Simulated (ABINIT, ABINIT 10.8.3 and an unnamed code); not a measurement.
**Do two plane-wave codes agree on CuCl (Nantokite)?**

Wanted: a cross-check of GW on CuCl (Nantokite) between programs and kinds of potentials.

Main program and level: ABINIT 10.8.3 and the unnamed code; PBE and many-body steps on it, plane waves.

The database entry behind the starting cell differs from later determinations by our own check (0.1 to 0.3 % short, probably kX units), so it need not match the best structure at ambient conditions.

In doubt: a PseudoDojo file used here is known to give poor structures and forces, which bears on pressures, cells, forces and phonons.

### Step 1. The structure

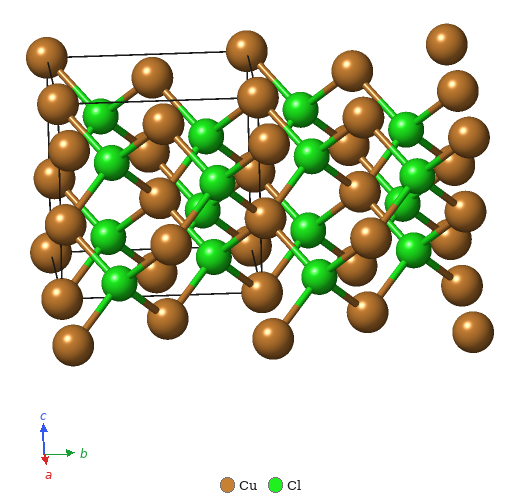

Start, viewed slightly off an axis; copper orange, chlorine green. 2×2×1 cells are drawn. This picture shows the conventional cell, with its axes. Bonds to atoms that aren't drawn are left out. Some periodic images of atoms are drawn too.

The cell and positions come from the Crystallography Open Database and are kept as given unless a step says otherwise.

### Step 2. Empty states on the mesh, 6×6×6 mesh, 375 bands

This step: ABINIT 10.8.3; DFT, PBE, plane waves, norm-conserving pseudopotentials.

The sums over transitions need many empty states on a uniform mesh; this step solves for them.

Contents of run.abi:

```
acell 3*1.0 Angstrom
rprim 
  -0.000000000000 2.702850000000 2.702850000000
  2.702850000000 -0.000000000000 2.702850000000
  2.702850000000 2.702850000000 -0.000000000000
ntypat 2
znucl 29 17
natom 2
typat 1 2
xred 
  0.000000000000 0.000000000000 0.000000000000
  0.250000000000 0.250000000000 0.250000000000
pp_dirpath "pseudos"
pseudos "Cu.upf, Cl.upf"
ecut 42
ngkpt 6 6 6
nshiftk 1
shiftk 0 0 0
kptopt 1
chksymbreak 0
irdden 1
istwfk *1
nband 375
prtvol 0
optdriver 6
gwr_task "HDIAGO"
paral_kgb 0
occopt 1
indata_prefix "in"
outdata_prefix "out"
tmpdata_prefix "tmp"
```

Launch:

```console
$ OMP_NUM_THREADS=1 mpirun -n 8 abinit run.abi > log
```

Numbers of over 12 decimals in the logs are rounded to 6 here.

Output:

```text
.Version 10.8.3 of ABINIT. v10.8.2 released Aug 2026.

 Symmetries : space group F-4 3 m (#216); Bravais cF (face-center cubic)
[... echo of the input left out ...]
== DATASET  1 ==================================================================
-   mpi_nproc: 8, omp_nthreads: 1 (-1 if OMP is not activated)

--- !DatasetInfo
iteration_state: {dtset: 1, }
dimensions: {natom: 2, nkpt: 16, mband: 375, nsppol: 1, nspinor: 1, nspden: 1, mpw: 3490, }
cutoff_energies: {ecut:  42.0, pawecutdg:  -1.0, }
[...]
Direct band gap semiconductor
 Fundamental gap:     0.533 (eV)
   VBM:     4.477 (eV) at k: [ 0.0000E+00,  0.0000E+00,  0.0000E+00]
   CBM:     5.010 (eV) at k: [ 0.0000E+00,  0.0000E+00,  0.0000E+00]
 Direct gap:         0.533 (eV) at k: [ 0.0000E+00,  0.0000E+00,  0.0000E+00]

== END DATASET(S) ==============================================================
================================================================================

 -outvars: echo values of variables after computation  --------
           etotal      0.0000000000E+00
            nband         375
             nkpt          16
          spgroup         216
 [... the other variables as echoed above ...]

 Calculation completed.
```

This step gave:

```yaml
gap: 0.5332 eV
k_of_the_valence_top: 0, 0, 0
k_of_the_conduction_bottom: 0, 0, 0
least_direct_gap: 0.5332 eV
k_points_computed: 16
lowest_point_of_the_top_converged_band_above_the_valence_top: 237.5417 eV
```

On this mesh the gap is 0.533 eV.

The density comes from a self-consistent run that is not shown.

### Step 3. Screening, 6×6×6 mesh, 157 bands, screening to 212.2 eV

The RPA dielectric matrix is built and inverted for each q.

This step: RPA screening on PBE, plane waves, norm-conserving pseudopotentials.

Edit run.abi of step 2 so:

```diff
@@ -20,10 +20,11 @@
 chksymbreak 0
-irdden 1
 istwfk *1
-nband 375
-prtvol 0
-optdriver 6
-gwr_task "HDIAGO"
-paral_kgb 0
 occopt 1
+irdwfk 1
+optdriver 3
+nband 157
+ecuteps 7.8
+inclvkb 2
+awtr 1
+symchi 1
 indata_prefix "in"
```

Output:

```text
.Version 10.8.3 of ABINIT. v10.8.2 released Aug 2026.

 Symmetries : space group F-4 3 m (#216); Bravais cF (face-center cubic)
[... echo of the input left out ...]
== DATASET  1 ==================================================================
-   mpi_nproc: 8, omp_nthreads: 1 (-1 if OMP is not activated)

--- !DatasetInfo
iteration_state: {dtset: 1, }
dimensions: {natom: 2, nkpt: 16, mband: 157, nsppol: 1, nspinor: 1, nspden: 1, mpw: 3490, }
cutoff_energies: {ecut:  42.0, pawecutdg:  -1.0, }
electrons: {nelect:   2.60000000E+01, charge:   0.00000000E+00, occopt:   1.00000000E+00, tsmear:   1.00000000E-02, }

 SCREENING: Calculation of the susceptibility and dielectric matrices

 Based on a program developped by R.W. Godby, V. Olevano, G. Onida, and L. Reining.
 Incorporated in ABINIT by V. Olevano, G.-M. Rignanese, and M. Torrent.
.Using double precision arithmetic ; gwpc =  8

[... cell and pseudopotentials left out ...]
--------------------------------------------------------------------------------

 ==== K-mesh for the wavefunctions ====
 Number of points in the irreducible wedge :    16
[... list of points left out ...]
 Together with 24 symmetry operations and time-reversal symmetry
 yields   216 points in the full Brillouin Zone.

 ==== Q-mesh for the screening function ====
 Number of points in the irreducible wedge :    16
[... list of points left out ...]
 Together with 24 symmetry operations and time-reversal symmetry
 yields   216 points in the full Brillouin Zone.

 setmesh: FFT mesh size selected  =    30x   30x   30
          total number of points  =        27000

 vcoul_init : cutoff-mode = AUXILIARY_FUNCTION
 q-points for optical limit:   1
     1)      0.000010    0.000020    0.000030

- screening: taking advantage of time-reversal symmetry
- Maximum band index for partially occupied states nbvw = 13
- Remaining bands to be divided among processors   nbcw = 144
- Number of bands treated by each node ~18

 Number of electrons calculated from density =   26.0000; Expected =   26.0000
 average of density, n =  0.097562
 r_s =    1.3475
 omega_plasma =   30.1298 [eV]

 calculating chi0 at frequencies [eV] :
  1    0.000000E+00    0.000000E+00
  2    0.000000E+00    3.012979E+01

--------------------------------------------------------------------------------
  q-point number  1        q = ( 0.000000, 0.000000, 0.000000) [r.l.u.]
--------------------------------------------------------------------------------
[... chi0 elements left out ...]
 For q-point:  0.000010 0.000020 0.000030
  dielectric constant =   7.7759
  dielectric constant without local fields =   8.1946

  Average fulfillment of the sum rule on Im[epsilon] for q-point    1 :     59.45  [%]
[... wings left out ...]
  q-point number  2        q = ( 0.166667, 0.000000, 0.000000) [r.l.u.]
--------------------------------------------------------------------------------
[... chi0 elements left out ...]
  Average fulfillment of the sum rule on Im[epsilon] for q-point    2 :     69.63  [%]

 [... 14 further q-points ...]
```

This step gave:

* ε∞ with local fields, on this mesh, along the program's q direction: 7.776
* the same without local fields: 8.195
* plasma frequency: 30.13 eV
* plane waves in the screening matrix: 283

Local fields lower ε∞ by 5 %.

### Step 4. ABINIT, norm-conserving, Godby-Needs plasmon pole

The self-energy is evaluated for the states that the input lists, and the levels follow from it, in one-shot runs by the linearised quasiparticle equation.

This step: G0W0 on PBE, plane waves, norm-conserving pseudopotentials.

Edit run.abi of step 3 so:

```diff
@@ -23,8 +23,15 @@
 irdwfk 1
-optdriver 3
+optdriver 4
 nband 157
+gwcalctyp 0
+ecutsigx 42
+symsigma 1
+nkptgw 1
+kptgw 
+  0.0000000000 0.0000000000 0.0000000000
+bdgw 
+  11 17
 ecuteps 7.8
-inclvkb 2
-awtr 1
-symchi 1
+irdscr 1
+ppmodel 1
 indata_prefix "in"
```

Output:

```text
.Version 10.8.3 of ABINIT. v10.8.2 released Aug 2026.

 Symmetries : space group F-4 3 m (#216); Bravais cF (face-center cubic)
[... echo of the input left out ...]
== DATASET  1 ==================================================================
-   mpi_nproc: 8, omp_nthreads: 1 (-1 if OMP is not activated)

--- !DatasetInfo
iteration_state: {dtset: 1, }
dimensions: {natom: 2, nkpt: 16, mband: 157, nsppol: 1, nspinor: 1, nspden: 1, mpw: 3490, }
cutoff_energies: {ecut:  42.0, pawecutdg:  -1.0, }
electrons: {nelect:   2.60000000E+01, charge:   0.00000000E+00, occopt:   1.00000000E+00, tsmear:   1.00000000E-02, }

 SIGMA: Calculation of the GW corrections

 Based on a program developped by R.W. Godby, V. Olevano, G. Onida, and L. Reining.
 Incorporated in ABINIT by V. Olevano, G.-M. Rignanese, and M. Torrent.
.Using double precision arithmetic ; gwpc =  8

[... cell and pseudopotentials left out ...]
--------------------------------------------------------------------------------

 ==== K-mesh for the wavefunctions ====
 Number of points in the irreducible wedge :    16
[... list of points left out ...]
 Together with 24 symmetry operations and time-reversal symmetry
 yields   216 points in the full Brillouin Zone.

 ==== Q-mesh for screening function ====
 Number of points in the irreducible wedge :    16
[... list of points left out ...]
 Together with 24 symmetry operations and time-reversal symmetry
 yields   216 points in the full Brillouin Zone.

 vcoul_init : cutoff-mode = AUXILIARY_FUNCTION
 q-points for optical limit:   1
     1)      0.000010    0.000020    0.000030
 setmesh: FFT mesh size selected  =    45x   45x   45
          total number of points  =        91125

 Number of electrons calculated from density =   26.0000; Expected =   26.0000
 average of density, n =  0.097562
 r_s =    1.3475
 omega_plasma =   30.1298 [eV]

 === KS Band Gaps ===
  >>>> For spin  1
   Minimum direct gap =   0.5332 [eV], located at k-point      :   0.0000  0.0000  0.0000
   Fundamental gap    =   0.5332 [eV], Top of valence bands at :   0.0000  0.0000  0.0000
                                       Bottom of conduction at :   0.0000  0.0000  0.0000
 SIGMA fundamental parameters:
 PLASMON POLE MODEL  1
 number of plane-waves for SigmaX                 3479
 number of plane-waves for SigmaC and W            283
 number of plane-waves for wavefunctions          3479
 number of bands                                   157
 number of independent spin polarizations            1
 number of spinorial components                      1
 number of k-points in IBZ                          16
 number of q-points in IBZ                          16
 number of symmetry operations                      24
 number of k-points in BZ                          216
 number of q-points in BZ                          216
 number of frequencies for dSigma/dE                 9
 frequency step for dSigma/dE [eV]                0.25
 number of omega for Sigma on real axis              0
 max omega for Sigma on real axis  [eV]           0.00
 zcut for avoiding poles [eV]                     0.10

 EPSILON^-1 parameters (SCR file):
 dimension of the eps^-1 matrix on file            283
 dimension of the eps^-1 matrix used               283
 number of plane-waves for wavefunctions          3479
 number of bands                                   157
 number of q-points in IBZ                          16
 number of frequencies                               2
 number of real frequencies                          1
 number of imag frequencies                          1

 matrix elements of self-energy operator (all in [eV])

 Perturbative Calculation

--- !SelfEnergy_ee
iteration_state: {dtset: 1, }
kpoint     : [   0.000,    0.000,    0.000, ]
spin       : 1
KS_gap     :    0.533
QP_gap     :    1.192
Delta_QP_KS:    0.659
data: !SigmaeeData |
     Band     E0 <VxcDFT>   SigX SigC(E0)      Z dSigC/dE  Sig(E)    E-E0       E
       11   4.477 -28.889 -35.822   6.169   0.747  -0.339 -29.460  -0.570   3.907
       12   4.477 -28.889 -35.822   6.169   0.747  -0.339 -29.460  -0.570   3.907
       13   4.477 -28.889 -35.822   6.169   0.747  -0.339 -29.460  -0.570   3.907
       14   5.010 -10.304  -6.076  -4.120   0.821  -0.218 -10.215   0.089   5.099
       15  11.118 -11.252  -6.005  -4.614   0.816  -0.225 -10.735   0.517  11.635
       16  11.118 -11.252  -6.005  -4.614   0.816  -0.225 -10.735   0.517  11.635
       17  11.118 -11.252  -6.005  -4.614   0.816  -0.225 -10.735   0.517  11.635

== END DATASET(S) ==============================================================
================================================================================

 -outvars: echo values of variables after computation  --------
           etotal      0.0000000000E+00
            nband         157
             nkpt          16
          spgroup         216
 [... the other variables as echoed above ...]

 Calculation completed.
```

Numbers from this step:

```yaml
g0w0_gap_on_the_points_computed: 1.192 eV
starting_gap_on_the_mesh: 0.5332 eV
k_of_the_valence_top: 0, 0, 0
k_of_the_conduction_bottom: 0, 0, 0
z_at_the_valence_top: 0.747
z_at_the_conduction_bottom: 0.821
least_direct_g0w0_gap_on_the_computed_points: 1.192 eV
```

The gap on the mesh goes from 0.53 eV to 1.19 eV, a correction of +0.66 eV.

### Step 5. The unnamed code, norm-conserving, Godby-Needs plasmon pole

This step: unnamed code; G0W0 on PBE, plane waves, norm-conserving pseudopotentials.

Now the one-shot GW correction: screening in the RPA, then the self-energy of the levels asked for.

Contents of input.yaml:

```yaml
crystal:
  lattice:
    - [0.0, 2.70285, 2.70285]
    - [2.70285, 0.0, 2.70285]
    - [2.70285, 2.70285, 0.0]
  atoms:
    - { symbol: Cu, position: [0.0, 0.0, 0.0] }
    - { symbol: Cl, position: [0.25, 0.25, 0.25] }
kpoints:
  mp_grid: { grid: [6, 6, 6] }
hamiltonian:
  xc: pbe
  pseudopotentials: { kind: nc, accuracy: standard }
scf:
  occupations: { method: fixed }
gw:
  n_empty_bands: 144
  ecut_chi: 212.25
  qp_bands: [v2, c2]
  qp_kpoints: [[0.0, 0.0, 0.0]]
  screening: { model: godby_needs }
  pair_densities: pseudo
  plasmon_pole_fit_frequency: 30.1298
basis:
  ecutwfc: 1142.88
```

Launch:

```console
$ dft run input.yaml --threads 8 --pin off --max-ram 14745MiB --backend cpu --events-out ev --progress --plain --runs-dir out
```

Output:

```text
Warning: basis.ecutwfc = 1142.88 eV is below the records' recommended 1251.723767 eV, and the density's cutoff is lower with it unless basis.ecutrho_ratio is high enough to keep the records' density cutoff: compare with a run at a higher cutoff
Engine: dft, aarch64-unknown-linux-gnu
Pseudopotentials: kind: nc
Pseudopotential: Cu, nc, valence charge 19, recommended cutoff 1251.723767 eV (normal), Cu.nc.paw (PseudoDojo's, or run here from an input of PseudoDojo's; its table is named by hamiltonian.pseudopotentials.accuracy)
Pseudopotential: Cl, nc, valence charge 7, recommended cutoff 789.130201 eV (normal), Cl.nc.paw (PseudoDojo's, or run here from an input of PseudoDojo's; its table is named by hamiltonian.pseudopotentials.accuracy)
Functional definition: PBE
  parameter kappa = 0.804
  parameter beta = 0.066725
  exchange = pbe_x(kappa = kappa, mu = beta*pi^2/3)
  correlation = pbe_c(beta = beta)
Crystal: 2 atoms, lattice volume = 39.491 Å³
Basis set: ecut = 1142.88 eV, 3479 PW (Γ)
Bands: 17, of which v1, the nominal top of the filled ones, is band 13 counted from 1 (12 counted from 0)
Symmetry: 24 space group operations
Space group: F-43m (ITA 216), of the structure as read, at distance tolerance 3.4e-5 Å
k-points: 16 of 216 (time reversal used)
Non-local potential: Cu, projectors of the file, l = 0: 2, l = 1: 2, l = 2: 2
Non-local potential: Cl, projectors of the file, l = 0: 2, l = 1: 2, l = 2: 2
Initial density: superposition of atomic densities (chi_scale 0.1, normalization cell, long waves kept (reshape's long-wave potential 0.00 eV rms))
Initial wavefunctions: pseudopotential atomic-orbital guess
Functional: x = pbe(κ = 0.804, μ = 0.219515), c = pbe(β = 0.066725)
SCF iter   1: F=—  HF=-5607.478695 eV  |F-HF|=—  |Δ(HF+E_count)|=         —  Δρ=1.03e-1  dr2=3.31e0  ethr=3.10e-3  ⟨swp⟩=5.1  Hψ=1284  notcnv=0  defer=20
preconditioner: auto → none  [insulator: Δε(μ)=1.712 eV  Ē_g=11.352 eV  n_scr=14 (ndim 8)  ℏωp=25.1 eV  f_vac=0.095  ε∞_Penn≈5.9]
SCF iter   2: F=—  HF=-5607.101691 eV  |F-HF|=—  |Δ(HF+E_count)|=   3.77e-1  Δρ=1.01e-1  dr2=2.79e0  ethr=3.10e-3  ⟨swp⟩=3.1  Hψ=724  notcnv=0  defer=16
SCF iter   3: F=—  HF=-5606.563553 eV  |F-HF|=—  |Δ(HF+E_count)|=   5.38e-1  Δρ=1.45e-2  dr2=6.40e-2  ethr=3.10e-3  ⟨swp⟩=3.9  Hψ=670  notcnv=0  defer=28
SCF iter   4: F=—  HF=-5606.548999 eV  |F-HF|=—  |Δ(HF+E_count)|=   1.46e-2  Δρ=4.26e-3  dr2=2.63e-3  ethr=2.46e-4  ⟨swp⟩=2.8  Hψ=487  notcnv=0  defer=32
SCF iter   5: F=—  HF=-5606.549368 eV  |F-HF|=—  |Δ(HF+E_count)|=   3.69e-4  Δρ=1.66e-3  dr2=7.88e-4  ethr=1.01e-5  ⟨swp⟩=3.0  Hψ=464  notcnv=0  defer=30
SCF iter   6: F=—  HF=-5606.549200 eV  |F-HF|=—  |Δ(HF+E_count)|=   1.68e-4  Δρ=1.62e-4  dr2=8.29e-6  ethr=3.03e-6  ⟨swp⟩=2.0  Hψ=385  notcnv=0  defer=30
SCF iter   7: F=—  HF=-5606.549200 eV  |F-HF|=—  |Δ(HF+E_count)|=   3.06e-7  Δρ=4.88e-5  dr2=6.50e-7  ethr=3.19e-8  ⟨swp⟩=2.2  Hψ=417  notcnv=0  defer=21
SCF iter   8: F=—  HF=-5606.549200 eV  |F-HF|=—  |Δ(HF+E_count)|=   6.13e-8  Δρ=2.06e-5  dr2=1.45e-7  ethr=3.85e-10  ⟨swp⟩=6.0  Hψ=1243  notcnv=0
SCF iter   9: F=-5606.549200 eV  HF=-5606.549200 eV  |F-HF|=1.30e-8  |Δ(HF+E_count)|=   2.93e-8  Δρ=6.82e-6  dr2=1.52e-8  ethr=3.85e-10  ⟨swp⟩=3.1  Hψ=605  notcnv=0
SCF 1 converged in 9 iterations: F = -5606.549200 eV  dr2 = 1.52e-8
NSCF: frozen V_eff on 16 k-points
G₀W₀ screening: q 1/16
[... further progress lines ...]
NSCF: frozen V_eff on 1 k-points
NSCF: frozen V_eff on 1 k-points
SCF converged after 9 iterations
Free energy (F): -5606.549200 eV
Harris-Foulkes:  -5606.549200 eV  (|F-HF|=1.30e-8)
Internal energy: -5606.549200 eV  (E = F + TS)
E sigma→0 (E₀):  -5606.549200 eV
Fermi energy:    7.620654 eV
--- Per-component energies (eV) ---
  E_band       = -512.736338
  E_kinetic    = 2538.392047
  E_local      = -6053.608531  (includes V_loc(G=0)·N_el)
  E_nonlocal   = -858.357552
  E_hartree    = 2313.370425
  E_xc         = -758.545750
  E_vxc        = -765.891924  (∫ρ·V_xc dr)
  E_ewald      = -2787.799838
  E_smearing   = -0.000000  (= −TS)
  E_closure    = 0.000000  (closes the sum)
  Σ components = -5606.549200   (vs F -5606.549200, Δ=0.00e0)
--- Band table (eV; the first three rows and the last of 16) ---
  k-point 0: bands = [... 9 lower, 6.1252, 7.6207, 7.6207, 7.6207, 8.1540, 14.2618, 14.2618, 14.2618]
  k-point 1: bands = [... 9 lower, 6.1131, 7.0915, 7.4952, 7.4952, 9.1580, 13.7734, 14.5799, 14.5799]
  k-point 2: bands = [... 9 lower, 6.1420, 6.5083, 7.2212, 7.2212, 10.2627, 13.8206, 14.7922, 14.7922]
  k-point 15: bands = [... 9 lower, 6.0654, 6.3005, 6.5050, 6.7776, 12.0670, 12.5881, 15.6657, 15.9046]
--- G₀W₀: ω_p = 30.1298 eV, 216 q-points, 144 empty bands' worth ---
  eigenvalues of the whole cell's RPA ε∞ on this k-mesh (on a slab, of 1 + 4πα/V) = 7.2703, 7.2703, 7.2703; static W/v taken at q = 0 is 0.137546
  GN-PPA: 6822212/16693815 pairs with Re ω̃² < 0 across q-mesh
  bands read: the sum over 157 bands ends inside a degenerate multiplet in 3 slots, whose members it reads at an even weight; the widest, k=0: bands 156 to 158 (counted from 1) at 2/3 each
    ik  band        ε_KS         Σx   Σc(E_QP)       V_xc       Z   E_QP_lin       E_QP  E_QP is
     0    12      7.6207   -35.9168     6.3766   -28.8892  0.7515     6.9659     6.9697  root
     0    13      7.6207   -35.9168     6.3766   -28.8892  0.7515     6.9659     6.9697  root
     0    14      8.1540    -6.0768    -4.1426   -10.3039  0.8213     8.2386     8.2385  root
     0    15     14.2618    -6.0105    -4.7172   -11.2517  0.8143    14.7874    14.7857  root
```

Elapsed: 35 s, on 8 threads; peak memory 1.4 GiB; 4.4 min of CPU time.

Numbers from this step:

```yaml
g0w0_gap_on_the_points_computed: 1.269 eV
starting_gap_on_the_mesh: 0.5333 eV
z_at_the_valence_top: 0.7515
z_at_the_conduction_bottom: 0.8213
k_of_the_valence_top: 0, 0, 0
k_of_the_conduction_bottom: 0, 0, 0
gap_by_the_linearised_equation: 1.273 eV
```

Against G0W0 in ABINIT (6×6×6 mesh, 157 bands, screening to 212.2 eV, Godby-Needs plasmon pole), the gap moves by +0.077 eV.

(Continued in part 2 of 2.)

[Paths, hosts, dates, memory and timing lines, banners, echoed tables and standing remarks are left out of the program output.]

[Logs are printed without paths, hosts, clocks, repeated set-up lines and the standing remarks that a program may print on its own settings, such as how far it seeks lower states.]

[Runs of the session that timed out or met a known fault of the program may be left out.]

[Hosts, paths, dates, database ids (printed as entryN), source tags and the programs' standing remarks are cut or masked in the printed files.]

[G0W0 gaps are taken among the corrected bands and points alone; a level outside them can change the order at an edge.]

[Where the unnamed code stands beside ABINIT at settings called matched, ABINIT's density can come from a denser mesh and the files from another edition; pairs whose starting gaps differed by over 0.03 eV were left out, so agreement reads better than it is.]
